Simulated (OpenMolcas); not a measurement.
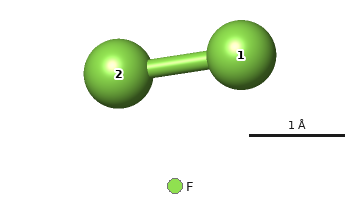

Fig. 1: The input geometry (ball-and-stick view, seen at a tilt; atoms are numbered from 1 in the order of the input).

**Geometry relaxation, with input and output: F$_{2}$ (part 1 of 4)**

System: F$_{2}$, SMILES FF.
Method: B3LYP/6-31G*, RKS (OpenMolcas 26.06).

The geometry comes from this level: PBE0-D4/def2-TZVP.

**Output**
```
--- Start Module: gateway ---

                                              &GATEWAY

                       available to each process: 1.9 GB of memory, 1 thread

 Basis Set     1 Label: F.6-31GS
 Basis set is read from library:.
 basistype.tbl is not found

++    Symmetry information:
      ---------------------

                    Character Table for C1

                             E
                    a        1  x, y, xy, Rz, z, xz, Ry, yz, Rx, I
--

++    Basis set information:
      ----------------------

      Basis set label: F.6-31GS.........

      Electronic valence basis set:
      ------------------
      Associated Effective Charge   9.000000 au
      Associated Actual Charge      9.000000 au
      Nuclear Model: Point charge

      Shell  nPrim  nBasis  Cartesian Spherical Contaminant
         s      10       3        X
         p       4       2        X
         d       1       1        X
--

++    Molecular structure info:
      -------------------------

                    ************************************************
                    **** Cartesian Coordinates / bohr, angstrom ****
                    ************************************************

     Center  Label                x              y              z                     x              y              z
        1      F1              -1.103411       0.401378      -0.557469             -0.583900       0.212400      -0.295000
        2      F2               1.103411      -0.401378       0.557469              0.583900      -0.212400       0.295000
--

            Nuclear Potential Energy             31.15945081 au

--- Stop Module: gateway /rc=_RC_ALL_IS_WELL_ ---

>>> EXPORT MOLCAS_MAXITER = 50

--- Start Module: seward ---

                                              &SEWARD

                       available to each process: 1.9 GB of memory, 1 thread

               SEWARD will generate:
                  Multipole Moment integrals up to order  2
                  Kinetic Energy integrals
                  Nuclear Attraction integrals (point charge)
                  One-Electron Hamiltonian integrals
                  Velocity integrals
                  Orbital angular momentum around (  0.0000   0.0000   0.0000 )
                  Velocity quadrupole around (  0.0000   0.0000   0.0000 )
                  Two-Electron Repulsion integrals

                   Integrals are discarded if absolute value <: 1.00E-14
                   Integral cutoff threshold is set to       <: 1.00E-16

            Nuclear Potential Energy             31.15945081 au

      Basis set specifications :
      Symmetry species         a
      Basis functions           30

--- Stop Module: seward /rc=_RC_ALL_IS_WELL_ ---
--- Module seward spent 1 second ---

--- Start Module: scf ---

                                                &SCF

                       available to each process: 1.9 GB of memory, 1 thread

 ###############################################################################
 ###     Minimized-density-differences option turned off!                    ###
 ###############################################################################
++    Input section:
      --------------

      Header of the integral files:

      Cartesian coordinates in angstrom:
      -----------------------------------------------------
      No.  Label        X            Y            Z
      -----------------------------------------------------
       1   F1        -0.58390000   0.21240000  -0.29500000
       2   F2         0.58390000  -0.21240000   0.29500000
      -----------------------------------------------------
      Nuclear repulsion energy =   31.15945081
--

++    Orbital specifications:
      -----------------------

      Symmetry species               1
                                     a
      Frozen orbitals                0
      Occupied orbitals              9
      Secondary orbitals            21
      Deleted orbitals               0
      Total number of orbitals      30
      Number of basis functions     30
--

      Molecular charge                           0.000

      Numerical integration parameters
      --------------------------------
      Radial quadrature type:                         MHL
      Size of radial grid:                            75
      Lebedev angular grid:                           29
      Angular grid pruned with the crowding factor:  3.00E+00
                                 and fading factor:  6.00E+00
      Screening threshold for integral computation:   1.00E-11
      Radial quadrature accuracy:                     1.00E-25
      Maximum batch size:                             128
      AO values are stored on disk
      The same grid will be used for all iterations.

      DFT functional specifications
      -----------------------------
      Using Libxc version: 6.2.2
      Please cite the following reference:
      S. Lehtola, C. Steigemann, M. J.T. Oliveira, and M. A.L. Marques.,  SoftwareX 7, 1–5 (2018) doi:10.1016/j.softx.2017.11.002

      * B3LYP

++    Optimization specifications:
      ----------------------------

      SCF Algorithm: Conventional
      D(i)-D(i-1) density differences are used
      Number of density matrices in core                 5
      Maximum number of NDDO SCF iterations            400
      Maximum number of HF SCF iterations              400
      Threshold for SCF energy change             1.00E-09
      Threshold for density matrix                1.00E-04
      Threshold for Fock matrix                   1.50E-04
      Threshold for linear dependence             1.00E-09
      Threshold at which DIIS is turned on        1.50E-01
      Maximum depth in the DIIS procedure                5
      Maximum depth in the BFGS Hessian update          30
      Threshold at which QNR/C2DIIS is turned on  7.50E-02
      Threshold for Norm(delta) (QNR/C2DIIS)      1.00E-03
      All orbitals punched on: SCFORB
--

      Input vectors read from INPORB
      Orbital file label: *Guess orbitals

++ Convergence information
                                   B3LYP      iterations: Energy and convergence statistics

Iter     Tot. B3LYP      One-elec.       Two-elec.     Energy      Max Dij or  Max Fij      DNorm      TNorm      AccCon     Time
         Energy          Energy          Energy        Change      Delta Norm                                                in Sec.
   1  -199.419345934  -355.520908972   124.942112233   0.00E+00    2.47E-01*   1.33E-01*    5.28E+00   1.09E+02   None         0.
   2  -199.475302208  -358.555895907   127.921142894  -5.60E-02*   1.35E-01*   6.72E-02*    8.03E-01   1.10E+02   EDIIS        0.
   3  -199.484691266  -355.943002877   125.298860806  -9.39E-03*   1.35E-02*   3.08E-02*    4.05E-01   1.09E+02   c2DIIS       0.
   4  -199.497611279  -357.223991707   126.566929623  -1.29E-02*   5.62E-03*   3.64E-03*    3.87E-02   1.09E+02   QNRc2DIIS    0.
   5  -199.497652009  -357.118191985   126.461089171  -4.07E-05*   2.16E-03*   2.55E-03*    2.37E-02   1.09E+02   QNRc2DIIS    0.
   6  -199.497678960  -357.171312459   126.514182694  -2.70E-05*   2.70E-04    2.90E-04*    9.08E-03   1.09E+02   QNRc2DIIS    0.
   7  -199.497679320  -357.166297965   126.509167840  -3.60E-07*   2.28E-06    1.72E-06     9.39E-04   1.09E+02   QNRc2DIIS    0.
   8  -199.497679320  -357.166285389   126.509155264  -1.50E-11    4.40E-08    4.37E-08     1.67E-05   1.09E+02   QNRc2DIIS    0.

       Convergence after   8 Iterations
--

 *****************************************************************************************************************************
 *                                             SCF/KS-DFT Program, Final results                                             *
 *                                                       Final Results                                                       *
 *****************************************************************************************************************************

::    Total KS-DFT energy                            -199.4976793200
      One-electron energy                            -357.1662853892
      Two-electron energy                             126.5091552640
      Nuclear repulsion energy                         31.1594508052
      Kinetic energy (interpolated)                   198.2630743907
      Virial theorem                                    1.0062271047
      Total spin, S(S+1)                                0.0000000000
      Total spin, S                                     0.0000000000
      Max non-diagonal density matrix element           0.0000000484
      Max non-diagonal Fock matrix element              0.0000000022

      No orbitals printed

++    Molecular charges:
      ------------------

      Mulliken charges per centre
      ---------------------------

                F1      F2
      Total    9.0000  9.0000

      N-E      0.0000 -0.0000

      Total electronic charge=   18.000000

      Total            charge=   -0.000000
--

++    Molecular properties:
      ---------------------

      Charge (e):
                      =   -0.0000
      Dipole Moment (debye):
      Origin of the operator (angstrom)=    0.0000    0.0000    0.0000
                   X= -1.3119E-13               Y=  3.4601E-14               Z= -2.4270E-14           Total=  1.3783E-13
      Quadrupole Moment (debye*angstrom):
      Origin of the operator (angstrom)=    0.0000    0.0000    0.0000
                  XX= -8.6598E+00              XY= -2.0294E-01              XZ=  2.8186E-01              YY= -9.1439E+00
                  YZ= -1.0253E-01              ZZ= -9.0753E+00
      In traceless form (debye*angstrom)
                  XX=  4.4977E-01              XY= -3.0440E-01              XZ=  4.2278E-01              YY= -2.7632E-01
                  YZ= -1.5379E-01              ZZ= -1.7345E-01
--

--- Stop Module: scf /rc=_RC_ALL_IS_WELL_ ---
--- Module scf spent 1 second ---

--- Start Module: slapaf ---

                                              &SLAPAF

                       available to each process: 1.9 GB of memory, 1 thread

--- Stop Module: slapaf /rc=_RC_INVOKED_OTHER_MODULE_ ---

--- Start Module: alaska ---

                                              &ALASKA

                       available to each process: 1.9 GB of memory, 1 thread

                     Threshold for contributions to the gradient: 1.000E-07

                    ********************************************
                    * Symmetry Adapted Cartesian Displacements *
                    ********************************************

           Irreducible representation : a
           Basis function(s) of irrep: x, y, xy, Rz, z, xz, Ry, yz, Rx, I

 Basis Label        Type   Center Phase
   1   F1           x         1     1
   2   F1           y         1     1
   3   F1           z         1     1
   4   F2           x         2     1
   5   F2           y         2     1
   6   F2           z         2     1

                     No automatic utilization of translational and rotational invariance of the energy is employed.

 Rotational correction to the DFT gradient is turned off due to close-to-degeneracy problems!

 DFT contribution computed for a moving grid.

 Conventional ERI gradients!

 **************************************************
 *              Molecular gradients               *
 **************************************************

  Irreducible representation: a
 ------------------------------------------------------------------------------------------
                              X                       Y                       Z
 ------------------------------------------------------------------------------------------
  F1                1.94216798714937E-02   -7.06484814524488E-03    9.81228912060939E-03
  F2               -1.94216798714866E-02    7.06484814524488E-03   -9.81228912061116E-03
 ------------------------------------------------------------------------------------------

--- Stop Module: alaska /rc=_RC_ALL_IS_WELL_ ---

--- Start Module: slapaf ---

                                              &SLAPAF

                       available to each process: 1.9 GB of memory, 1 thread

++       Slapaf input parameters:
         ------------------------

 Maximum number of iterations:                50
 Convergence test a la Schlegel.
 Convergence criterion on gradient/para.<=: 3.0E-04
 Convergence criterion on step/parameter<=: 3.0E-04
 Convergence criterion on energy change <=: 0.0E+00
 Parameters for step-restricted optimization
 Maximum step length (initial seed):       3.00E-01

 -RFO activated with parameters:
   Maximum number of data points used in RFO:      5
 Line search is performed

 -Optimization for minimum.
  Optimization method: RS-RFO.

 -Initial Hessian guessed by Hessian Model Function (HMF).
  HMF augmented with weak interactions.

 -Hessian update method: Broyden-Fletcher-Goldfarb-Shanno
  Maximum number of points in Hessian update:  5

 -Relaxation will be done on non-redundant internal coordinates, based on
  force constant weighted redundant internal coordinates.

--

 ******************************************
 * Statistics of the internal coordinates *
 ******************************************
 Translations and Rotations:         0
 Bonds                     :         1
 Angles                    :         0
 Torsions                  :         0
 Out-of-plane angles       :         0

**********************************************************************************************************************
*                                    Energy Statistics for Geometry Optimization                                     *
**********************************************************************************************************************
                       Energy     Grad      Grad              Step                 Estimated   Geom       Hessian
Iter      Energy       Change     Norm      Max    Element    Max     Element     Final Energy Update Update   Index
  1   -199.49767932  0.00000000 0.032354  0.022878 nrc001   0.033560  nrc001     -199.49806321 RS-RFO  None      0
```

The OpenMolcas run behind this (2 atoms in its input) took 18 s of wall time on one thread of Intel Xeon Platinum 8259CL (Skylake/Cascade Lake). The command was `pymolcas calc.input > calc.log`. The host was shared with other jobs.
